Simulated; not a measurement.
# CH₆ClFSi₂: a spread of methods and bases, part 2 of 2

Gaussian basis; the settings change from run to run. Earlier steps stand in the parts before.

## (7) r2SCAN/def2-SVP

Set apart from the defaults: unrestricted orbitals, D3(BJ) dispersion, the search for lower states set to light.

File in.yaml:

```yaml
crystal:
  periodic: [false, false, false]
  atoms:
    - {symbol: F, position_ang: [-1.645730, 0.964198, 0.105095]}
    - {symbol: C, position_ang: [-0.330241, 0.591563, -0.121495]}
    - {symbol: Si, position_ang: [0.514486, 0.250011, 1.555252]}
    - {symbol: Si, position_ang: [-0.298569, -0.820037, -1.405273]}
    - {symbol: Cl, position_ang: [0.526765, 1.986552, -0.861060]}
    - {symbol: H, position_ang: [0.441565, 1.480403, 2.377161]}
    - {symbol: H, position_ang: [1.920457, -0.134674, 1.284731]}
    - {symbol: H, position_ang: [-0.200304, -0.869993, 2.219252]}
    - {symbol: H, position_ang: [-1.042026, -1.977719, -0.845567]}
    - {symbol: H, position_ang: [1.118074, -1.190699, -1.636902]}
    - {symbol: H, position_ang: [-0.939178, -0.336805, -2.650594]}
basis:
  gaussian: {orbitals: def2-SVP}
magnetization: {spin_polarized: true, initial_magnetization: 0}
hamiltonian: {xc: {name: r2SCAN}, dispersion: d3bj}
scf: {lower_state_search: light}
```

Run with:

```bash
$ dft run in.yaml --threads 4 --pin off --events-out ev --progress --plain --max-ram 10444MiB
```

Log, cut to the lines that bear on the results:

```text
Warning: the engine holds no damping parameters fitted to this dispersion correction and functional, so the run takes those fitted to r2scan beside the three-body term, which d3bj leaves out (hamiltonian.dispersion, under Limitations)
Functional definition: r2SCAN
  name "r2SCAN"
  cite "Furness, Kaplan, Ning, Perdew & Sun, J. Phys. Chem. Lett. 11, 8208 (2020) doi:10.1021/acs.jpclett.0c02405"
  cite "Furness, Kaplan, Ning, Perdew & Sun, J. Phys. Chem. Lett. 11, 9248 (2020) doi:10.1021/acs.jpclett.0c03077"
  parent r2scan
[...]
1241 factors; their error is unknown
[...]
mean field -32112.86732721 eV, -1180.1261073915 hartree, gradient 2.4e-5 eV, S^2 0.000000; 0 other end points of the search recorded, 0 dependent functions left out
reference -32112.86733870 eV, -1180.1261078140 hartree; 33, 33 occupied and 79, 79 virtual orbitals, 1241 factors
Total energy: -32112.95170747 eV, -1180.1292083091 hartree
```

It took 1.5 s on 4 threads of AMD EPYC 9R45, shared host.

⟨S²⟩ 0.000.

## (8) wB97X-V/def2-TZVP

Changes to in.yaml since step 7:

```diff
@@ -15,5 +15,4 @@
 basis:
-  gaussian: {orbitals: def2-SVP}
-magnetization: {spin_polarized: true, initial_magnetization: 0}
-hamiltonian: {xc: {name: r2SCAN}, dispersion: d3bj}
-scf: {lower_state_search: light}
+  gaussian: {orbitals: def2-TZVP}
+hamiltonian: {xc: {name: wB97X-V}}
+output: {forces: true}
```

Launched as before.

Log, cut to the lines that bear on the results:

```text
Functional definition: wB97X-V
  name "wB97X-V"
  cite "Mardirossian & Head-Gordon, Phys. Chem. Chem. Phys. 16, 9904 (2014) doi:10.1039/C3CP54374A"
  cite "Becke, J. Chem. Phys. 107, 8554 (1997) doi:10.1063/1.475007"
  cite "Vydrov & Van Voorhis, J. Chem. Phys. 133, 244103 (2010) doi:10.1063/1.3521275"
[...]
      + integral(e_c_pw_opposite_spin*poly(b97_u_opposite, cos0, cos1)) + vv10(b, c)
1367 factors; their error is unknown
337 factors; integrals over basis functions are off by at most 1.2e-5 eV
[...]
mean field -32125.92248395 eV, -1180.6058755529 hartree, gradient 3.4e-5 eV, S^2 0.000000; 0 other end points of the search recorded, 0 dependent functions left out
[...]
reference -32125.92248162 eV, -1180.6058754671 hartree; 33, 33 occupied and 176, 176 virtual orbitals, 1367 factors
Total energy: -32125.92248162 eV, -1180.6058754671 hartree
[...]
Atom 1 at    -0.330241     0.591563    -0.121495 Å, force     0.322158    -0.103897    -0.050938 eV/Å
Atom 2 at     0.514486     0.250011     1.555252 Å, force     0.009939    -0.000286     0.086824 eV/Å
Atom 3 at    -0.298569    -0.820037    -1.405273 Å, force    -0.030779    -0.053885    -0.061522 eV/Å
Atom 4 at     0.526765     1.986552    -0.861060 Å, force    -0.006341     0.039156    -0.012406 eV/Å
Atom 5 at     0.441565     1.480403     2.377161 Å, force    -0.000790    -0.031067    -0.025031 eV/Å
Atom 6 at     1.920457    -0.134674     1.284731 Å, force    -0.026630     0.008036     0.001249 eV/Å
Atom 7 at    -0.200304    -0.869993     2.219252 Å, force     0.011883     0.025669    -0.021116 eV/Å
Atom 8 at    -1.042026    -1.977719    -0.845567 Å, force     0.015779     0.030798    -0.006890 eV/Å
Atom 9 at     1.118074    -1.190699    -1.636902 Å, force    -0.025191     0.009934     0.006490 eV/Å
Atom 10 at    -0.939178    -0.336805    -2.650594 Å, force     0.015818    -0.009209     0.035468 eV/Å
Dipole moment:     0.146807    -0.305590     0.070134 e Å
```

Run time: 3.8 s. Hardware: 4 threads of AMD EPYC 9R45, shared host; peak memory 0.8 GiB.

Largest force 0.342 eV/Å, dipole 1.66 D.

## (9) B2GP-PLYP/x2c-TZVPPall

Options: charge +1, multiplicity 2, density fitting with cc-pVTZ-jkfit, a grid of angular degree 47.

Changes to in.yaml since step 8:

```diff
@@ -15,4 +15,6 @@
 basis:
-  gaussian: {orbitals: def2-TZVP}
-hamiltonian: {xc: {name: wB97X-V}}
+  gaussian: {orbitals: x2c-TZVPPall, fitting: {mean_field: cc-pVTZ-jkfit}, final_grid: {core_spheres: 20, valence_spheres: 16, degree: 47}}
+total_charge: 1
+magnetization: {spin_polarized: true, initial_magnetization: 1}
+hamiltonian: {xc: {name: B2GP-PLYP}}
 output: {forces: true}
```

Same command.

Log, cut to the lines that bear on the results:

```text
Functional definition: B2GP-PLYP
  name "B2GP-PLYP"
  cite "Karton, Tarnopolsky, Lamère, Schatz & Martin, J. Phys. Chem. A 112, 12868 (2008) doi:10.1021/jp801805p"
  cite "Becke, Phys. Rev. A 38, 3098 (1988) doi:10.1103/PhysRevA.38.3098"
  cite "Lee, Yang & Parr, Phys. Rev. B 37, 785 (1988) doi:10.1103/PhysRevB.37.785"
[...]
701 factors; integrals over basis functions are off by at most 1.4e0 eV
[...]
mean field -32169.16530942 eV, -1182.1950200779 hartree, gradient 7.2e-6 eV, S^2 0.760932; 2 other end points of the search recorded, 0 dependent functions left out
17 core orbitals not correlated: weight in the atoms' cores, before any rotation towards them, 1.000 or more for the frozen orbitals, at most 0.000 for the correlated occupied ones
reference -32169.16544981 eV, -1182.1950252371 hartree; 16, 15 occupied and 239, 240 virtual orbitals, 701 factors
[...]
Atom 1 at    -0.330241     0.591563    -0.121495 Å, force    -1.909303     3.818677    -0.855869 eV/Å
Atom 2 at     0.514486     0.250011     1.555252 Å, force     1.419528    -0.916429     2.578545 eV/Å
Atom 3 at    -0.298569    -0.820037    -1.405273 Å, force     0.218532    -2.497048    -1.794652 eV/Å
Atom 4 at     0.526765     1.986552    -0.861060 Å, force    -0.670134    -1.248764     0.635396 eV/Å
Atom 5 at     0.441565     1.480403     2.377161 Å, force    -0.183592    -0.073087    -0.505850 eV/Å
Atom 6 at     1.920457    -0.134674     1.284731 Å, force    -0.377729     0.158837    -0.292605 eV/Å
Atom 7 at    -0.200304    -0.869993     2.219252 Å, force    -0.111458     0.254114    -0.503873 eV/Å
Atom 8 at    -1.042026    -1.977719    -0.845567 Å, force     0.090119     0.519407     0.230157 eV/Å
Atom 9 at     1.118074    -1.190699    -1.636902 Å, force    -0.223373     0.361990     0.269439 eV/Å
Atom 10 at    -0.939178    -0.336805    -2.650594 Å, force     0.081767     0.276148     0.460425 eV/Å
Dipole moment:     0.252429    -0.209587     0.006428 e Å
```

It took 16 s on 4 threads of AMD EPYC 9R45, shared host; peak memory 1.2 GiB.

Largest force 4.354 eV/Å, ⟨S²⟩ 0.761.

## (10) wB97X-V/pcseg-2

Options: charge +1, multiplicity 2, restricted open-shell orbitals, atoms shaken by 0.03 Å, the search for lower states set to light.

File in.yaml:

```yaml
crystal:
  periodic: [false, false, false]
  atoms:
    - {symbol: F, position_ang: [-1.672157, 0.977815, 0.104671]}
    - {symbol: C, position_ang: [-0.299056, 0.542167, -0.111015]}
    - {symbol: Si, position_ang: [0.542515, 0.243835, 1.615610]}
    - {symbol: Si, position_ang: [-0.277720, -0.779167, -1.430274]}
    - {symbol: Cl, position_ang: [0.513006, 1.973775, -0.784294]}
    - {symbol: H, position_ang: [0.382096, 1.447703, 2.397254]}
    - {symbol: H, position_ang: [1.893152, -0.097234, 1.290038]}
    - {symbol: H, position_ang: [-0.159145, -0.934153, 2.226456]}
    - {symbol: H, position_ang: [-1.022732, -1.989600, -0.861340]}
    - {symbol: H, position_ang: [1.081579, -1.220099, -1.631073]}
    - {symbol: H, position_ang: [-0.978520, -0.363819, -2.675746]}
basis:
  gaussian: {orbitals: pcseg-2}
total_charge: 1
magnetization: {spin_polarized: false, initial_magnetization: 1}
hamiltonian: {xc: {name: wB97X-V}}
scf: {lower_state_search: light}
output: {forces: true}
```

Same command.

Log, cut to the lines that bear on the results:

```text
Functional definition: wB97X-V
  name "wB97X-V"
  cite "Mardirossian & Head-Gordon, Phys. Chem. Chem. Phys. 16, 9904 (2014) doi:10.1039/C3CP54374A"
  cite "Becke, J. Chem. Phys. 107, 8554 (1997) doi:10.1063/1.475007"
  cite "Vydrov & Van Voorhis, J. Chem. Phys. 133, 244103 (2010) doi:10.1063/1.3521275"
[...]
      + integral(e_c_pw_opposite_spin*poly(b97_u_opposite, cos0, cos1)) + vv10(b, c)
1413 factors; their error is unknown
314 factors; integrals over basis functions are off by at most 2.0e-5 eV
[...]
mean field -32115.75972951 eV, -1180.2324012158 hartree, gradient 3.6e-5 eV, S^2 0.750000; 2 other end points of the search recorded, 0 dependent functions left out
[...]
reference -32115.75972666 eV, -1180.2324011109 hartree; 33, 32 occupied and 213, 214 virtual orbitals, 1413 factors
Total energy: -32115.75972666 eV, -1180.2324011109 hartree
[...]
Atom 1 at    -0.299056     0.542167    -0.111015 Å, force    -3.141169     5.274807    -0.309418 eV/Å
Atom 2 at     0.542515     0.243835     1.615610 Å, force    -0.088385    -1.524178     1.880455 eV/Å
Atom 3 at    -0.277720    -0.779167    -1.430274 Å, force    -1.176777    -3.662059    -1.564897 eV/Å
Atom 4 at     0.513006     1.973775    -0.784294 Å, force    -0.525476    -1.390138     0.642161 eV/Å
Atom 5 at     0.382096     1.447703     2.397254 Å, force    -0.161308     0.604085    -0.007697 eV/Å
Atom 6 at     1.893152    -0.097234     1.290038 Å, force     0.811966    -0.049385    -0.416371 eV/Å
Atom 7 at    -0.159145    -0.934153     2.226456 Å, force    -0.024040     0.402068    -0.454443 eV/Å
Atom 8 at    -1.022732    -1.989600    -0.861340 Å, force     0.308373     0.971891     0.027830 eV/Å
Atom 9 at     1.081579    -1.220099    -1.631073 Å, force     0.751193     0.305291     0.017410 eV/Å
Atom 10 at    -0.978520    -0.363819    -2.675746 Å, force     0.224671     0.488856     0.423357 eV/Å
Dipole moment:     0.382182    -0.169778     0.085637 e Å
```

Run time: 8.5 s. Hardware: 4 threads of AMD EPYC 9R45, shared host; peak memory 1.3 GiB.

Largest force 6.147 eV/Å.

## (11) All runs side by side

```
                 level  charge  multiplicity  geometry  functions  energy (eV)   time
       B97/def2-mTZVPP       0             1    shaken        154   -32119.747  5.5 s
    wPBEh/ANO-RCC-VTZP       0             3    shaken        246   -32187.466   14 s
   PBE0-DH/aug-cc-pVTZ       0             1   relaxed        380   -32115.381   65 s
     PBE0-DH/6-31++G**       0             1    shaken        143   -32101.185  1.4 s
        HF/aug-cc-pVTZ       0             1   relaxed        380   -32061.465  1.9 s
       r2SCAN/def2-SVP       0             1   relaxed        112   -32112.952  1.5 s
     wB97X-V/def2-TZVP       0             1   relaxed        209   -32125.922  3.8 s
B2GP-PLYP/x2c-TZVPPall       1             2   relaxed        272   -32178.841   16 s
       wB97X-V/pcseg-2       1             2    shaken        246   -32115.760  8.5 s
```

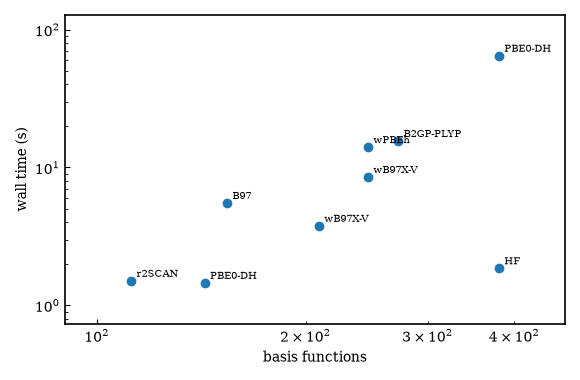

Wall time against the number of basis functions (shared host).

## (12) Summary of results

The summary covers parts 1 to 2.

```
                                         quantity                      value
                                             runs                          9
                                         quickest   PBE0-DH/6-31++G**, 1.4 s
                                          slowest  PBE0-DH/aug-cc-pVTZ, 65 s
spread of total energies, same state and geometry                    64.5 eV
                  dipole, same state and geometry             1.66 to 1.96 D
```

What this shows: Run time spans a factor of 44, from PBE0-DH/6-31++G** to PBE0-DH/aug-cc-pVTZ. The jobs differ in tasks and options as well as level. Total energies at one charge and spin differ by 64 eV between levels, so only differences within one level mean anything. At the PBE0-D4/def2-TZVP geometry and in the same state, the sound runs without point charges leave forces up to 0.63 eV/Å (HF/aug-cc-pVTZ), against 15.0 eV/Å where the atoms were moved. At that geometry and state the dipole changes by 18 % between the lowest and highest value.
